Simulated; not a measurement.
# ScH: a trial structure relaxed, part 4 of 4

Where does this trial cell of ScH go when cell and atoms are let free?

DFT PBE+D3(BJ), scalar-relativistic, plane waves, PAW. The steps go on from the part before.

## (8) Relaxation repeated from the relaxed cell

File input.yaml:

```yaml
crystal:
  lattice:
    - [3.1950689193, 2.328e-07, 0.0]
    - [-1.5975346612, 2.7670107346, 0.0]
    - [0.0, 0.0, 33.1308368635]
  atoms:
    - { symbol: Sc, position: [0.3333333333, 0.6666666667, 0.2321413829], spin: 0.28 }
    - { symbol: Sc, position: [0.6666666667, 0.3333333333, 0.3111591101], spin: 0.28 }
    - { symbol: H, position: [0.0, 0.0, 0.2022039151] }
    - { symbol: H, position: [0.0, 0.0, 0.3410965779] }
  periodic: [true, true, false]
basis:
  ecutwfc: 420
kpoints:
  mp_grid: { grid: [18, 18, 1] }
hamiltonian:
  xc: pbe
  dispersion: d3bj
scf:
  occupations: { method: gaussian, width: 0.1 }
output:
  forces: true
  stress: true
  eigenvalues: true
  populations: true
  write_density: true
  write_potential: true
  elf: true
  volumetric_format: npy
magnetization:
  spin_polarized: true
relax:
  adjacent_minimum: "off"
  f_tol: 0.01
  max_steps: 80
  cell: { stress_2d_tol: 0.02 }
```

Command:

```sh
$ dft run input.yaml --threads 1 --pin off --max-ram 2048MiB --backend cpu --events-out ev --progress --plain --runs-dir out
```

The program printed (excerpt; [...] marks lines left out):

```text
Warning: RAYON_NUM_THREADS=1 ignored (pool sized by the plan → 1); use --threads N
[...]
Pseudopotentials: kind: paw
Pseudopotential: Sc, paw, valence charge 11, recommended cutoff 420 eV (normal), Sc.paw
Pseudopotential: H, paw, valence charge 1, recommended cutoff 420 eV (normal), H.paw
Functional definition: PBE
[...]
Crystal: 4 atoms, lattice volume = 292.903 Å³
Basis set: ecut = 420 eV, 5799 PW (Γ), exchange–correlation on 48×48×450 points (8 copies of the dense FFT grid, shifted against one another)
[...]
WARN: The output density's exchange-correlation potential varies sharply where the density is thin. Do not read a vacuum level from v_tot or v_xc, or from such a field of the output density. On a cell that repeats whose density bears no net charge and no dipole along the vacuum's axis use [...]
    - [3.1950689193254656, 2.3276494678328516e-7, 0.0]
    - [-1.5975346612430896, 2.767010734595473, 0.0]
    - [0.0, 0.0, 33.1308368635]
  atoms:
    - { symbol: Sc, position: [0.3333333333333333, 0.6666666666666667, 0.23214138290000003] }
    - { symbol: Sc, position: [0.6666666666666667, 0.3333333333333333, 0.3111591101000001] }
    - { symbol: H, position: [0.0, 0.0, 0.20220391510000005] }
    - { symbol: H, position: [0.0, 0.0, 0.34109657790000003] }
--- Löwdin populations: 4 sites ---
  site symbol       q [e]    m [muB]
     0     Sc     10.5165     0.6788
     1     Sc     10.5165     0.6788
     2      H      1.3550     0.0094
     3      H      1.3550     0.0094
  spilling = 0.010710 (of n_electrons = 24.000000)
```

It took 56 s on 1 thread of Arm Neoverse V2, shared host; peak memory 0.71 GiB.

Relaxation path:

```csv
step,energy from step 1 (eV/cell),largest force component (eV/Å),area (Å²)
1,0.0000,0.0003,8.841
2,0.0000,0.0003,8.841
```

Step 1 is the start. The plane-wave basis is chosen anew at step 2, where the geometry repeats and the energy can jump.

```
                                                before           after
                                 a (Å)           3.195           3.195
                                 b (Å)           3.195           3.195
                                 γ (°)           120.0           120.0
                        area (Å²/atom)            2.21            2.21
thickness between outermost nuclei (Å)            4.60            4.60
                 shortest distance (Å)           2.094           2.094
                           layer group  p-3m1 (No. 72)  p-3m1 (No. 72)
```

Site by site:

| atom | moment in the atom's sphere (μB) | Löwdin electrons |
| --- | --- | --- |
| Sc1 | 0.26 | 10.52 |
| Sc2 | 0.26 | 10.52 |
| H3 | 0.01 | 1.35 |
| H4 | 0.01 | 1.35 |

The Löwdin counts miss 0.26 of the 24 electrons, which the atomic orbitals do not span, so they are no charges.

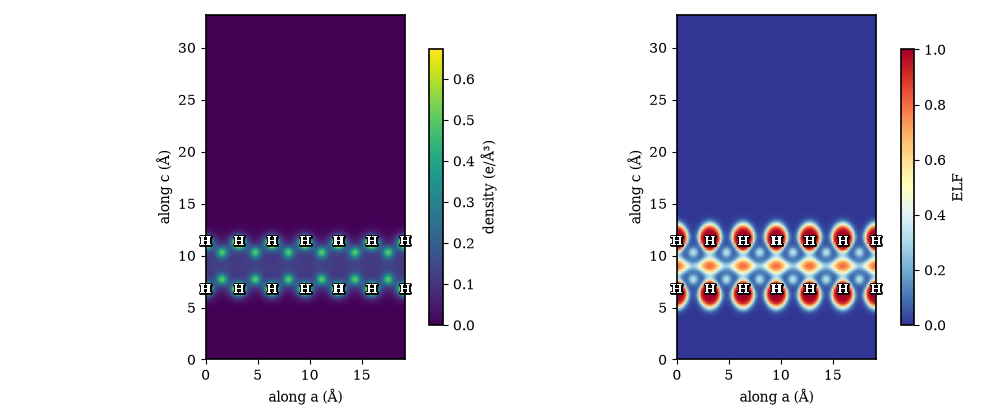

Density (left) and ELF (right) in a lattice plane of the grid's cell (edges 3.20 and 33.13 Å, at 0.000 of the third edge), which holds H. Only atoms in the plane are labelled; the density scale stops at 0.67 e/Å³. Both are smooth fields of the valence electrons: close to the nuclei they are not physical.

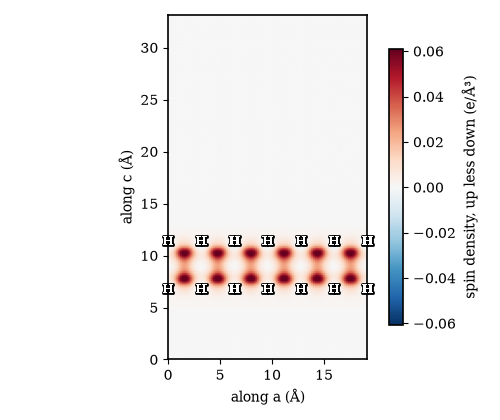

Spin density in a lattice plane of the grid's cell (edges 3.20 and 33.13 Å, at 0.000 of the third edge), which holds H.

The highest ELF values outside the cores: 1.00 at H; 0.83 between the atoms, 1.9 Å from Sc.

## (9) Changing settings: ecutwfc 200 eV, occupations.width 0.005

Changes to input.yaml since step 8:

```diff
@@ -12,3 +12,3 @@
 basis:
-  ecutwfc: 420
+  ecutwfc: "200 eV"
 kpoints:
@@ -19,18 +19,8 @@
 scf:
-  occupations: { method: gaussian, width: 0.1 }
+  occupations: { method: gaussian, width: 0.005 }
 output:
   forces: true
+  eigenvalues: true
   stress: true
-  eigenvalues: true
-  populations: true
-  write_density: true
-  write_potential: true
-  elf: true
-  volumetric_format: npy
 magnetization:
   spin_polarized: true
-relax:
-  adjacent_minimum: "off"
-  f_tol: 0.01
-  max_steps: 80
-  cell: { stress_2d_tol: 0.02 }
```

Command:

```sh
$ dft run input.yaml --threads 1 --pin off --max-ram 2048MiB --backend cpu --events-out ev --progress --plain --runs-dir out
```

The program printed:

```text
Warning: basis.ecutwfc = 200 eV is below the records' recommended 420 eV, and the density's cutoff is lower with it unless basis.ecutrho_ratio is high enough to keep the records' density cutoff: compare with a run at a higher cutoff
Warning: RAYON_NUM_THREADS=1 ignored (pool sized by the plan → 1); use --threads N
Engine: dft, aarch64-unknown-linux-gnu
Pseudopotentials: kind: paw
Pseudopotential: Sc, paw, valence charge 11, recommended cutoff 420 eV (normal), Sc.paw
Pseudopotential: H, paw, valence charge 1, recommended cutoff 420 eV (normal), H.paw
Functional definition: PBE
  parameter kappa = 0.804
  parameter beta = 0.06672455060314922
  exchange = pbe_x(kappa = kappa, mu = beta*pi^2/3)
  correlation = pbe_c(beta = beta)
Crystal: 4 atoms, lattice volume = 292.903 Å³
Basis set: ecut = 200 eV, 1937 PW (Γ), exchange–correlation on 30×30×320 points (8 copies of the dense FFT grid, shifted against one another)
Bands: 17, of which v1, the nominal top of the filled ones, is band 12 counted from 1 (11 counted from 0)
Symmetry: 12 space group operations
Space group: P-3m1 (ITA 164), of the structure as read, at distance tolerance 6.6e-5 Å
Magnetic group: BNS 164.85 (UNI 1315), of the structure as read, at distance tolerance 6.6e-5 Å
k-points: 37 of 324
Non-local potential: Sc, projectors of the file, l = 0: 3, l = 1: 2, l = 2: 3, l = 3: 1
Non-local potential: H, projectors of the file, l = 0: 2, l = 1: 1
PAW form: soft (Blöchl's): semilocal exchange-correlation on the pseudo side does not see the compensation charge
PAW one-centre angular grid: Sc, 590 points (default); XC on 64 Gauss nodes
PAW one-centre angular grid: H, 110 points (default); XC on 64 Gauss nodes
Initial density: superposition of atomic densities (neutral atoms: chi_scale 0, normalization atom)
Starting moments: Σ|m| = 0.56 μB on 2 of 4 sites
Initial wavefunctions: pseudopotential atomic-orbital guess
Functional: x = pbe(κ = 0.804, μ = 0.2195149727645171), c = pbe(β = 0.06672455060314922)
SCF iter   1: F=—  HF=-4301.116396 eV  |F-HF|=—  |Δ(HF+E_count)|=         —  Δρ=1.80e-2 (↑1.80e-2 ↓1.62e-2)  dr2=4.18e0  dr2_m=2.14e-2  M=0.766 μB ∫|m|=0.767 μB  β_m=0.30  ethr=3.10e-3  ⟨swp⟩=10.4  Hψ=8614  notcnv=0
Mixer restart at iter 1: flushing history
preconditioner: auto → Resta (q_TF=auto, 1.798 Å⁻¹)  ε∞=2.5  [insulator: Δε(μ)=0.010 eV  Ē_g=4.990 eV  σ=0.005 eV  W_gap=0.56  n_scr=18 (ndim 8)  ℏωp=6.1 eV  f_vac=0.739  D(μ)=7.03/eV (n_scr^D=20)  ε∞_Penn≈2.5  vacuum switching on, ρ_ref=1.8e-3 e/Å³]
spin=Collinear: Resta preconditioning applied to the charge; magnetization (m = ρ↑ − ρ↓) channel mixes plain (no charge-response kernel on spin).
SCF iter   2: F=—  HF=-4300.023762 eV  |F-HF|=—  |Δ(HF+E_count)|=    1.09e0  Δρ=1.05e-2 (↑1.05e-2 ↓1.02e-2)  dr2=1.53e0  dr2_m=1.89e-2  M=1.019 μB ∫|m|=1.019 μB  β_m=0.51  ethr=3.10e-3  ⟨swp⟩=3.8  Hψ=3400  notcnv=0  defer=67
preconditioner: auto → LDOS  [metal: Δε(μ)=0.005 eV  Ē_g=4.679 eV  σ=0.005 eV  W_gap=0.48  n_scr=18 (ndim 8)  ℏωp=6.1 eV  f_vac=0.743  D(μ)=7.49/eV (n_scr^D=22)]
spin=Collinear: LDOS preconditioning applied to the charge; magnetization (m = ρ↑ − ρ↓) channel mixes plain (no charge-response kernel on spin).
SCF iter   3: F=—  HF=-4299.556993 eV  |F-HF|=—  |Δ(HF+E_count)|=   4.67e-1  Δρ=2.35e-3 (↑2.35e-3 ↓2.03e-3)  dr2=7.99e-2  dr2_m=5.06e-3  M=1.253 μB ∫|m|=1.255 μB  β_m=0.68  ethr=3.10e-3  ⟨swp⟩=3.7  Hψ=2886  notcnv=0  defer=67
SCF iter   4: F=—  HF=-4299.600496 eV  |F-HF|=—  |Δ(HF+E_count)|=   4.35e-2  Δρ=1.27e-3 (↑1.11e-3 ↓1.27e-3)  dr2=4.23e-3  dr2_m=3.02e-3  M=1.438 μB ∫|m|=1.443 μB  β_m=0.73  ethr=3.33e-4  ⟨swp⟩=3.1  Hψ=2706  notcnv=0  defer=67
SCF iter   5: F=—  HF=-4299.605993 eV  |F-HF|=—  |Δ(HF+E_count)|=   5.50e-3  Δρ=3.16e-4 (↑3.00e-4 ↓3.16e-4)  dr2=4.30e-4  dr2_m=1.53e-4  M=1.438 μB ∫|m|=1.447 μB  β_m=0.85  ethr=1.76e-5  ⟨swp⟩=3.7  Hψ=2807  notcnv=0  defer=68
SCF iter   6: F=—  HF=-4299.606973 eV  |F-HF|=—  |Δ(HF+E_count)|=   9.80e-4  Δρ=1.16e-4 (↑1.16e-4 ↓1.13e-4)  dr2=6.32e-5  dr2_m=2.35e-5  M=1.460 μB ∫|m|=1.470 μB  β_m=0.87  ethr=1.79e-6  ⟨swp⟩=3.8  Hψ=2822  notcnv=0  defer=67
SCF iter   7: F=—  HF=-4299.607228 eV  |F-HF|=—  |Δ(HF+E_count)|=   2.54e-4  Δρ=1.09e-4 (↑9.44e-5 ↓1.09e-4)  dr2=1.87e-5  dr2_m=2.45e-5  M=1.475 μB ∫|m|=1.485 μB  β_m=0.93  ethr=2.64e-7  ⟨swp⟩=3.1  Hψ=2557  notcnv=0  defer=67
SCF iter   8: F=—  HF=-4299.607291 eV  |F-HF|=—  |Δ(HF+E_count)|=   6.32e-5  Δρ=6.47e-5 (↑6.47e-5 ↓4.73e-5)  dr2=9.45e-6  dr2_m=6.56e-6  M=1.475 μB ∫|m|=1.486 μB  β_m=0.80  ethr=7.81e-8  ⟨swp⟩=2.8  Hψ=2532  notcnv=0  defer=67
SCF iter   9: F=—  HF=-4299.607291 eV  |F-HF|=—  |Δ(HF+E_count)|=   2.22e-7  Δρ=2.64e-5 (↑2.64e-5 ↓1.84e-5)  dr2=9.24e-7  dr2_m=1.18e-6  M=1.475 μB ∫|m|=1.486 μB  β_m=0.90  ethr=3.94e-8  ⟨swp⟩=2.2  Hψ=2179  notcnv=0  defer=67
SCF iter  10: F=—  HF=-4299.607294 eV  |F-HF|=—  |Δ(HF+E_count)|=   2.77e-6  Δρ=6.85e-6 (↑6.85e-6 ↓6.73e-6)  dr2=1.31e-7  dr2_m=1.03e-7  M=1.475 μB ∫|m|=1.486 μB  β_m=0.93  ethr=3.85e-9  ⟨swp⟩=3.0  Hψ=2416  notcnv=0  defer=67
SCF iter  11: F=—  HF=-4299.607295 eV  |F-HF|=—  |Δ(HF+E_count)|=   7.64e-7  Δρ=8.93e-7 (↑8.06e-7 ↓8.93e-7)  dr2=7.75e-9  dr2_m=4.36e-10  M=1.475 μB ∫|m|=1.486 μB  β_m=0.97  ethr=5.48e-10  ⟨swp⟩=2.9  Hψ=2265  notcnv=0  defer=67
SCF iter  12: F=-4299.607295 eV  HF=-4299.607295 eV  |F-HF|=7.66e-9  |Δ(HF+E_count)|=   9.24e-8  Δρ=5.08e-7 (↑5.08e-7 ↓4.60e-7)  dr2=6.89e-10  dr2_m=4.97e-10  M=1.475 μB ∫|m|=1.486 μB  ethr=3.23e-11  ⟨swp⟩=7.4  Hψ=6931  notcnv=0
SCF 1 converged in 12 iterations: F = -4299.607295 eV  dr2 = 6.89e-10
SCF converged after 12 iterations
Magnetization: 1.4753 μB (12.7377 up, 11.2623 down)
Absolute magnetization: 1.4859 μB (∫|ρ↑−ρ↓|, with the PAW one-centre terms)
Spin contamination: 0.0062 ħ² per cell (⟨S²⟩ above its minimum at these occupations)
Per-site moments (μB) at R_I (Å): [(0.2559291974652353, 0.8639482258376324), (0.25592919746523546, 0.8639482258376324), (0.007955496916105635, 0.8639482258376324), (0.007955496916105686, 0.8639482258376324)]
Free energy (F): -4299.607295 eV
Harris-Foulkes:  -4299.607295 eV  (|F-HF|=7.66e-9)
Internal energy: -4299.607247 eV  (E = F + TS)
E sigma→0 (E₀):  -4299.607271 eV
Entropy (-TS):   -0.000048 eV (-0.012 meV/atom)
Fermi energy:    -3.976246 eV
--- Per-component energies (eV) ---
  E_band       = -661.814765
  E_kinetic    = 556.968195
  E_local      = -40372.184630  (includes V_loc(G=0)·N_el)
  E_nonlocal   = 157.863554
  E_hartree    = 19756.883377
  E_xc         = -229.331182
  E_vxc        = -285.050220  (∫ρ·V_xc dr)
  E_paw        = -1909.111190  (= ΣΔE_a)
  E_vpaw       = -233.191618  (= ΣTr[D̂ρ^β])
  E_aug_tail   = 0.013004  (compensation charges beyond the density's cutoff)
  E_ewald      = 17739.906258
  E_disp       = -0.614632  (pairwise vdW)
  E_smearing   = -0.000048  (= −TS)
  E_closure    = 0.000000  (closes the sum)
  Σ components = -4299.607295   (vs F -4299.607295, Δ=0.00e0)
--- Forces (eV/Å), atoms counted from 1 ---
  atom   1  Sc    -0.00000000     0.00000000    -0.10513115
  atom   2  Sc     0.00000000    -0.00000000     0.10513115
  atom   3  H      0.00000000    -0.00000000     0.07911887
  atom   4  H     -0.00000000     0.00000000    -0.07911887
  max |Σ_I F_I| component: 1.82e-17 eV/Å
--- 2D stress c σ (N/m, compression-positive) ---
       -0.448059      -0.000000       0.000000
       -0.000000      -0.448059       0.000000
        0.000000       0.000000       0.000000
  P = ½ c Tr σ = -0.4481 N/m
--- Band table (eV; the first three rows and the last of 74) ---
  k-point 0 ↑: bands = ["-54.5728", "-54.5377", "-32.9171", "-32.7372", "-32.6358", "-32.6358", "-32.6304", "-32.6304", "-10.4792", "-9.8052", "-5.7087", "-4.5184", "-3.4175", "-2.8349", "-2.8349", "-2.7875", "-2.7875"]
  k-point 1 ↑: bands = ["-54.5710", "-54.5363", "-32.9085", "-32.7468", "-32.6420", "-32.6381", "-32.6300", "-32.6228", "-10.4147", "-9.7524", "-5.7177", "-4.5040", "-3.3976", "-2.9047", "-2.8228", "-2.7803", "-2.7222"]
  k-point 2 ↑: bands = ["-54.5656", "-54.5325", "-32.8901", "-32.7369", "-32.6545", "-32.6394", "-32.6339", "-32.6060", "-10.2237", "-9.6004", "-5.7464", "-4.4717", "-3.3576", "-3.0553", "-2.9136", "-2.6151", "-2.5544"]
  k-point 36 ↓: bands = ["-54.1731", "-54.1731", "-32.4651", "-32.4651", "-32.4577", "-32.3574", "-32.3574", "-32.3364", "-7.7738", "-7.7181", "-4.3500", "-3.6869", "-3.6869", "-3.0293", "-3.0293", "-1.3785", "-0.6872"]
```

Wall time 10 s (1 thread of Arm Neoverse V2, shared host); peak memory 0.41 GiB.

| run | ending | energy change | gap (eV) | abs. moment (μB) | force (eV/Å) | cycles | time |
| --- | --- | --- | --- | --- | --- | --- | --- |
| step 8 | converged | 0 | 0.00 | 1.50 | 0.00 | - | 56 s |
| variant | converged | +1.27 eV/atom (σ→0) | 0.00 | 1.49 | 0.11 | 12 | 10 s |

Changing the cutoff and smearing moves the energy by +1.27 eV/atom (σ→0 values), and the largest force goes from 0.00 to 0.11 eV/Å. More than one kind of setting changed, and this run alone doesn't tell their shares apart. The log warns that the cutoff is under what these potentials recommend, so the shift holds truncation error. The variant is not converged in its settings.

## (10) Results

What follows sums up all 4 parts. Changes of volume or cell count from the first structure of part 1.

| quantity | value |
| --- | --- |
| symmetry at the end (tolerance 0.05 Å) | layer group p-3m1 (No. 72) |
| relaxed cell | a = 3.195 Å, b = 3.195 Å, γ = 120.0° |
| area | 2.21 Å²/atom |
| thickness between outermost nuclei | 4.60 Å |
| energy over the elements (uncorrected; H, N, O, F and Cl as molecules) | -0.13 eV/atom |
| gap on the mesh | none (metal) |
| total moment | 1.49 μB/cell |

What this shows: The layer group p-3m1 (No. 72) is kept, and the area per atom shrinks by 12.1 % from the first guess. It lies below the elements, which doesn't yet make it stable: competing phases were not computed in this session. No finished test with a distortion of lower symmetry is shown, so the end may be a saddle point. Other magnetic orders were not searched.
